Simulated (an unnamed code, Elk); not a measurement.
# Second-order optical response of CdBrCl (model structure)

How strongly does CdBrCl (model structure) double the frequency of light? The structure is a model built here, which may or may not match a known phase. The cell is first relaxed with the unnamed code.

Program: Elk 11.2.3 (patched build). Level of theory: DFT, PBE, all-electron APW+lo, Dirac cores, scalar-relativistic bands, independent-particle optical response without local fields. Results are calculated unless marked as measured.

**1. Set-up**

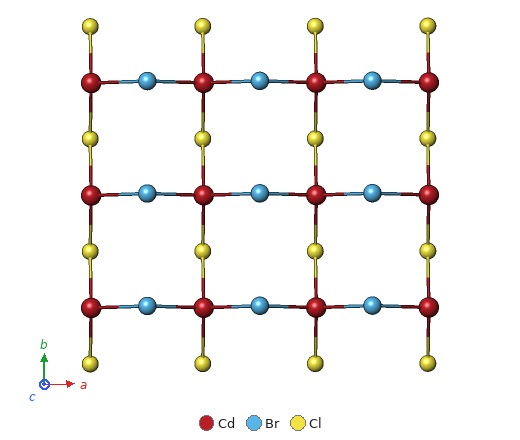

The cell as given, from above (cadmium red, bromine blue, chlorine yellow). 3×3×1 cells are drawn. Some periodic images of atoms are drawn too.

The cell holds 3 atoms: 1 Cd, 1 Br and 1 Cl. Cell: a = 4.307 Å, b = 4.304 Å, c = 29.704 Å, α = 90.0°, β = 90.0°, γ = 89.9°. The Cl of the upper face replaced by Br in a single layer of CdCl2. Vacuum lies along c. The height across the vacuum is the one that the program set for its solve, not the one typed.

**2. Relaxation**

The structure was built or cut out here, so it is relaxed before any spectrum is computed.

This step: DFT, PBE, plane-wave PAW, default files, scalar-relativistic, relaxation (unnamed code).

Contents of input.yaml:

```yaml
crystal:
  lattice:
    - [4.30688265, 0.0, 0.0]
    - [0.00685821, 4.30353311, 0.0]
    - [0.0, 0.0, 18.82076046]
  atoms:
    - { symbol: Cd, position: [0.00858746, 0.49800599, 0.5001266] }
    - { symbol: Br, position: [0.50758646, 0.51474692, 0.57842594] }
    - { symbol: Cl, position: [0.0, 0.0, 0.42157406] }
  periodic: [true, true, false]
kpoints:
  mp_grid: { grid: [5, 5, 1] }
scf:
  occupations: { method: fermi_dirac, width: 0.05 }
hamiltonian:
  xc: pbe
output:
  forces: true
  stress: true
relax:
  f_tol: 0.02
  max_steps: 50
  cell: {}
```

Run with:

```bash
$ dft run input.yaml --threads 4 --pin off --max-ram 8192MiB --backend cpu --events-out ev --progress --plain --runs-dir out
```

Numbers of over 12 decimals in the logs are rounded to 6 here.

Output:

```text
[...]
F+E_penalty+E_count = -12120.00766633 eV   max|allowed force component| = 3.186e-3 eV/Å   (the final SCF, on the basis selected at the relaxed cell)
  cell:  # Å, volume = 511.5493 Å³
    - [4.209143, -0.000595429, 0]
    - [0.0061076, 4.091445, 0]
    - [0, 0, 29.704143]
  atoms:
    - { symbol: Cd, position: [0.00546726, 0.504506, 0.315312] }
    - { symbol: Br, position: [0.505430, 0.503823, 0.369125] }
    - { symbol: Cl, position: [0.00527701, 0.00442374, 0.266054] }
[key lines of the parts left out:]
SCF converged after 7 iterations
Free energy (F): -12120.007666 eV
Fermi energy:    -5.725579 eV
P = ½ c Tr σ = -0.0126 N/m
```

Elapsed: 19 s, on 4 threads of Arm Neoverse V2, shared host; peak memory 0.75 GiB; 70 s of CPU time.

With the open boundary the program solves in a cell lengthened to 29.7 Å along the normal; volumes below are of that cell.

The steps of the relaxation:

```csv
step,energy less that of the first step (eV),largest force component (eV/Å),volume (Å³)
1,0.0000,0.7517,550.56
2,-0.0469,0.2614,542.72
3,-0.0565,0.0448,537.80
4,-0.0662,0.0956,523.67
5,-0.0694,0.0532,513.35
6,-0.0698,0.0032,511.55
7*,-0.0687,0.0032,511.55
```

Relaxation steps marked * repeat the geometry before them on a plane-wave basis chosen anew for their cell, so energy and pressure can jump there.

```csv
cell as run,before,after,change
a (Å),4.307,4.209,-2.3 %
b (Å),4.304,4.091,-4.9 %
γ (°),89.91,89.92,+0.0 %
```

The atoms that moved most (Å, along periodic axes as changes of fractional coordinates times the final cell, across vacuum about the mean position):

```csv
atom,dx,dy,dz,length
Br2,-0.009,-0.045,0.078,0.090
Cd1,-0.013,0.027,-0.047,0.055
Cl3,0.022,0.018,-0.031,0.043
```

The relaxed structure:

```cif
data_structure
_symmetry_space_group_name_H-M 'P 1'
_symmetry_Int_Tables_number 1
_cell_length_a 4.2091
_cell_length_b 4.0915
_cell_length_c 29.7041
_cell_angle_alpha 90.000
_cell_angle_beta 90.000
_cell_angle_gamma 89.923
_cell_volume 511.55
loop_
_atom_site_label
_atom_site_type_symbol
_atom_site_fract_x
_atom_site_fract_y
_atom_site_fract_z
_atom_site_occupancy
Cd1 Cd 0.00547 0.50451 0.31531 1
Br2 Br 0.50543 0.50382 0.36913 1
Cl3 Cl 0.00528 0.00442 0.26605 1
```

The relaxation ends with a largest force component of 0.0032 eV/Å.

**3. Ground state**

The self-consistent density comes first; it also tells whether there is a gap, which decides the occupations and the need for a Drude term.

This step: DFT, PBE, all-electron APW+lo, Dirac cores, scalar-relativistic bands, ground state (Elk 11.2.3 (patched build)).

The cell differs from the one that the last finished run ended in (c 29.704 → 18.821 Å).

Contents of elk.in:

```
tasks
  0
  120

xctype
  20

nempty
  30

lorbcnd
  .true.

rgkmax
  7.0

swidth
  0.0018375

maxscl
  100

epsengy
  1e-05

sppath
  './'

avec
  7.954126686819 -0.001125196792 0.000000000000
  0.011541700538 7.731711362094 0.000000000000
  0.000000000000 0.000000000000 35.566082726586

atoms
  3
  'Cd.in'
  1
  0.005467260200 0.504506351900 0.496405494500   0.000 0.000 0.000
  'Br.in'
  1
  0.505429653300 0.503822820700 0.581337048900   0.000 0.000 0.000
  'Cl.in'
  1
  0.005277006500 0.004423737400 0.418662951100   0.000 0.000 0.000

ngridk
  13 14 1
```

Run with:

```bash
$ OMP_NUM_THREADS=4 elk
```

Output:

```text
┌─────────────────────────┐
│ Elk code version 11.2.3 │
└─────────────────────────┘

All units are atomic (Hartree, Bohr, etc.)

┌─────────────────────────────────────────────────┐
│ Ground-state run starting from atomic densities │
└─────────────────────────────────────────────────┘

Lattice vectors :
   7.954126687     -0.1125196792E-02   0.000000000
  0.1154170054E-01   7.731711362       0.000000000
   0.000000000       0.000000000       35.56608273

Reciprocal lattice vectors :
  0.7899275719     -0.1179183632E-02   0.000000000
[...]
atom 1                    :    33.47148417     (  0.2308126484E-04)
  species : 3 (Cl)
   atom 1                    :    15.51078336     (  0.2116022622E-04)
 total in muffin-tins        :    95.42496854
 total calculated charge     :    99.99931109
 total charge                :    100.0000000
 error                       :   0.6889051803E-03

┌──────────────────────────────┐
│ Self-consistent loop stopped │
└──────────────────────────────┘

Warning : core states of species 1 leak from the muffin-tin :   0.3254422024E-03

Warning : the occupied levels lie far from the species files' linearisation energy :   0.4829752109

Wrote STATE.OUT
[key lines of the parts left out:]
total energy                :     -8664.2634963246
```

Numbers from this step:

| Item | Value |
| --- | --- |
| total energy | -8664 Ha |
| Fermi energy | -4.143 eV |
| DOS at the Fermi level | 2.06e-9 states/eV/cell |
| gap on the k-mesh | 2.993 eV |
| direct gap on the mesh | 3.073 eV |

There is a gap, 2.99 eV on this mesh (points off the mesh can give less).

**4. Independent particles**

With the density converged, the vertical transitions are summed over the zone.

This step: DFT, PBE, all-electron APW+lo, Dirac cores, scalar-relativistic bands, independent-particle optical response without local fields (Elk 11.2.3 (patched build)).

elk.in, as its differences from that of step 3:

```diff
@@ -1,4 +1,7 @@
 tasks
-  0
-  120
+  121
+
+optcomp
+  1 1
+  3 3
 
@@ -17,9 +20,7 @@
 swidth
-  0.0018375
+  0.0036749
 
-maxscl
-  100
-
-epsengy
-  1e-05
+wplot
+  400 100 0
+  0.0 0.55124
```

Run with:

```bash
$ OMP_NUM_THREADS=4 elk
```

Output:

```text
┌─────────────────────────────────┐
│ Elk code version 11.2.3 started │
└─────────────────────────────────┘

Info(readinput): the functional depends on the density's gradient
 muffin-tin radial points multiplied by    2.00000
 (not where nrmtscf is given)

┌────────────────────┐
│ Current task : 121 │
└────────────────────┘
Info(checkmt): changed muffin-tin radius of species 1 (Cd) from   2.6000 to   2.5455
Info(checkmt): changed muffin-tin radius of species 2 (Br) from   2.4000 to   2.3984
Info(checkmt): changed muffin-tin radius of species 3 (Cl) from   2.2000 to   2.1553

Info(findsymcrys): atomic basis shift (lattice) :
  0.9945327398      0.4954936481      0.5035945055
See GEOMETRY.OUT for new atomic positions

Info(dielectric):
 dielectric tensor written to EPSILON_ij.OUT
 optical conductivity written to SIGMA_ij.OUT
 for components
  i = 1, j = 1
  i = 3, j = 3

┌──────────────────┐
│ Elk code stopped │
└──────────────────┘
```

This step gave:

| Item | Value |
| --- | --- |
| static polarisability along x | 1.234 Å |
| strongest absorbance peak | 10.16 eV |
| peak absorbance | 9.768 % |

The absorbance of the free sheet, E ∥ x has structure finer than the step of the table below, so its rows give means over 0.5 eV, whole bins alone (the curve runs from 0 to 15.0 eV). Peaks (eV: height): 4.80: 6.17, 7.58: 9.74, 8.36: 8.42, 9.34: 8.12, 10.16: 9.77, 11.59: 7.18.

Values under the direct gap are tails of Lorentzian lines. The absorbance of the free sheet, E ∥ x by photon energy; means over each step:

```csv
photon energy (eV),"absorbance of the free sheet, E ∥ x (%)"
0.5,0.00115
1.0,0.00465
1.5,0.0117
2.0,0.0254
2.5,0.0557
3.0,0.163
3.5,1.40
4.0,2.60
4.5,4.40
5.0,5.01
5.5,3.48
6.0,3.76
6.5,3.20
7.0,4.97
7.5,9.02
8.0,7.49
8.5,7.27
9.0,6.79
9.5,6.96
10.0,8.51
10.5,8.80
11.0,7.10
11.5,6.47
12.0,6.47
12.5,5.03
13.0,5.03
13.5,4.88
14.0,4.35
14.5,4.22
```

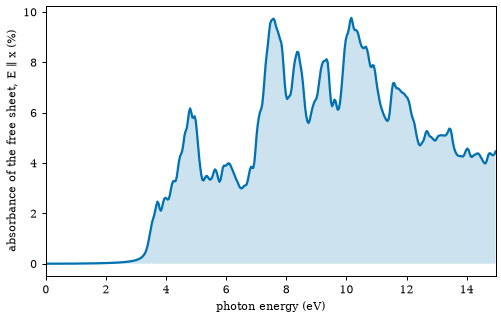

Absorbance of the free sheet, E ∥ x against photon energy.

**5. Second-harmonic generation**

χ(2) couples two photons to one and vanishes in a crystal with a centre of inversion.

This step: DFT, PBE, all-electron APW+lo, Dirac cores, scalar-relativistic bands, independent-particle second-harmonic generation (Elk 11.2.3 (patched build)).

elk.in, as its differences from that of step 4:

```diff
@@ -1,7 +1,8 @@
 tasks
-  121
+  125
 
 optcomp
-  1 1
-  3 3
+  1 1 1
+  1 1 2
+  1 1 3
 
@@ -20,7 +21,7 @@
 swidth
-  0.0036749
+  0.0018375
 
 wplot
-  400 100 0
-  0.0 0.55124
+  240 100 0
+  0.0 0.2205
```

Run with:

```bash
$ OMP_NUM_THREADS=4 elk
```

Output:

```text
┌─────────────────────────────────┐
│ Elk code version 11.2.3 started │
└─────────────────────────────────┘

Info(readinput): the functional depends on the density's gradient
 muffin-tin radial points multiplied by    2.00000
 (not where nrmtscf is given)

Info(elk): several copies of Elk may be running in this path
(this could be intentional, or result from a previous crash,
 or arise from an incorrect MPI compilation)

┌────────────────────┐
│ Current task : 125 │
└────────────────────┘
Info(checkmt): changed muffin-tin radius of species 1 (Cd) from   2.6000 to   2.5455
[...]
0.9945327398      0.4954936481      0.5035945055
See GEOMETRY.OUT for new atomic positions

Info(nonlinopt):
 Following the convention in Phys. Rev. B 48, 11705 (1993) and
 Phys. Rev. B 53, 10751 (1996), the second-order response
 functions χ_II(-2ω;ω,ω), η_II(-2ω;ω,ω) and i/2ω σ_II(-2ω;ω,ω)
 were written to the files CHI_II_2WWW_abc.OUT,
 ETA_II_2WWW_abc.OUT and SIGMA_II_2WWW_abc.OUT, respectively

 The total second-order response function χ(-2ω;ω,ω) was
 written to the file CHI_2WWW_abc.OUT

 This was done for Cartesian components :
  a = 1, b = 1, c = 1
  a = 1, b = 1, c = 2
  a = 1, b = 1, c = 3

┌──────────────────┐
│ Elk code stopped │
└──────────────────┘
```

This step gave:

* largest chi(2) component at low energy: 10.62 nm pm/V
* largest chi(2) at a resonance: 103.0 nm pm/V

The |χ(2)(−2ω;ω,ω)| by pump photon energy; values in nm pm/V:

```csv
pump photon energy (eV),xxx,xxy,xxz
0.5,0.00445,0.0128,11.4
1.0,0.00574,0.0161,14.2
1.5,0.00944,0.0273,23.3
2.0,0.0266,0.0651,45.9
2.5,0.0383,0.217,99.4
3.0,0.0219,0.121,55.5
3.5,0.0257,0.0926,32.4
4.0,0.0394,0.281,51.6
4.5,0.216,0.169,35.4
5.0,0.174,0.00377,30.6
5.5,0.0201,0.0951,15.4
```

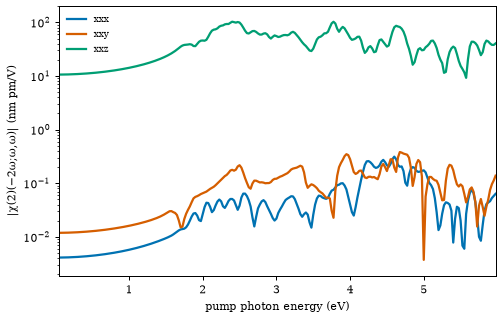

|χ(2)(−2ω;ω,ω)| against pump photon energy.

**6. Outcome**

| Item | Value |
| --- | --- |
| static polarisability along x | 1.23 Å |
| strongest absorbance peak | 10.2 eV |
| peak absorbance | 9.77 % |
| largest chi(2) component at low energy (second-harmonic generation, xxz) | 10.6 nm pm/V |

The largest component at low energy is 10.6 nm pm/V; the highest resonance of the components run reaches 103 nm pm/V on the program's fine grid, a height that hangs on mesh and broadening. Excitons and phonon-assisted transitions are missing, and so are local fields; PBE gaps are as a rule too small, which pulls the onset down and the polarisability up. The sum runs over mesh points, so small or evenly spaced maxima can still be ripples of the mesh. In the base run the cell is 18.8 Å high, and the in-plane polarisability is (ε − 1) times that height over 4π; a run in another cell uses its own height. These are independent-particle sums without local fields or excitons, and a gap that is too small makes χ(2) too large. The scripts print values over the cell's volume; the tables give them times the cell height, 1.88 nm. Besides steps told in other documents, this task had 3 steps that ran out of time; those not told in a step above aren't shown.

[Machine, clock and banner lines and Python warnings are left out of the logs.]

[Logs are printed without paths, hosts, clocks, repeated set-up lines and the standing remarks that a program may print on its own settings, such as how far it seeks lower states.]

[Hosts, paths, dates, database ids (printed as entryN), source tags and the programs' standing remarks are cut or masked in the printed files.]
